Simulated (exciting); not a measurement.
Consider BeS, space group F-43m.

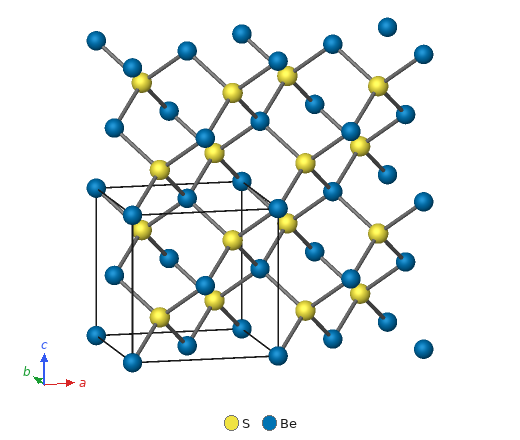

The structure (sulfur yellow, beryllium blue). Bonds to atoms that aren't drawn are left out. 2×1×2 conventional cells are drawn. Some periodic images of atoms are drawn too.

```xyz
2
Lattice="0.0000 2.4250 2.4250 2.4250 0.0000 2.4250 2.4250 2.4250 0.0000" Properties=species:S:1:pos:R:3 pbc="T T T"
S     3.6375    3.6375    3.6375
Be    0.0000    0.0000    0.0000
```

Absorber: atom 2, with 4 S at 2.10 Å (tetrahedral, site symmetry -43m). Method: exciting, all-electron LAPW+lo, PBEsol, exchange and screened direct term (singlet BSE), 6×6×6 shifted k points, 13 conduction bands, |G+q| up to 3 bohr⁻¹, full RPA screening with nempty = 32, Lorentzian half width 0.45 eV.

The database entry behind the starting cell differs from later determinations by our own check (0.1 to 0.3 % short, probably kX units), so it need not match the best structure at ambient conditions.

Question: What does the Be K spectrum look like, and is there a bound core exciton?

Bound core exciton? Yes on this mesh: the first bright state (over 5 % of the brightest) lies at -0.51 eV from the Kohn–Sham onset; weaker or dark states reach down to -0.64 eV. Maxima (height): 0.1 eV (1.00), 10.5 eV (0.27) and 12.7 eV (0.20).

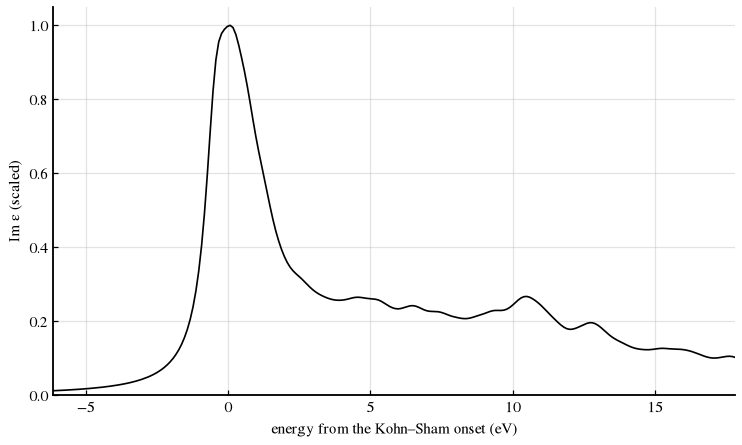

Energy from the Kohn–Sham onset, core level to the lowest empty state found on the meshes used; Im ε in relative units.

Binding energies aren't converged on 216 k points. Exchange and the short-range direct term aren't converged in the kernel cutoff. The zero comes from the shifted mesh, which comes near the band minimum without meeting it. The Kohn–Sham onset, 101 eV, is no photon energy (tabulated edge of the element: 111.5 eV): the scale needs a rigid shift. No quasiparticle correction widens the gap or stretches the bands. Vibrations and energy-dependent lifetimes are left out. The structure is a published determination, not relaxed.

Measured cost of this study's runs, whether or not they are used above (exciting, PBEsol, LAPW, BeS, 2 atoms), all on 2 MPI ranks of Arm Neoverse V1, shared host:

| run | k-mesh | empty bands | runs | wall time |
| --- | --- | --- | --- | --- |
| SCF | 5×5×5 | – | 2 | 12 s each |
| core-level BSE | 6×6×6 | 13 | 1 | 29 min |

Each time is that of one step. Some steps read the files of earlier runs, which need not all be listed here.

[Banner, clock and machine lines of the logs are left out without a mark of their own.]

[Logs are printed without paths, hosts, clocks, repeated set-up lines and the standing remarks that a program may print on its own settings, such as how far it seeks lower states.]

[Hosts, paths, dates, database ids (printed as entryN), source tags and the programs' standing remarks are cut or masked in the printed files.]
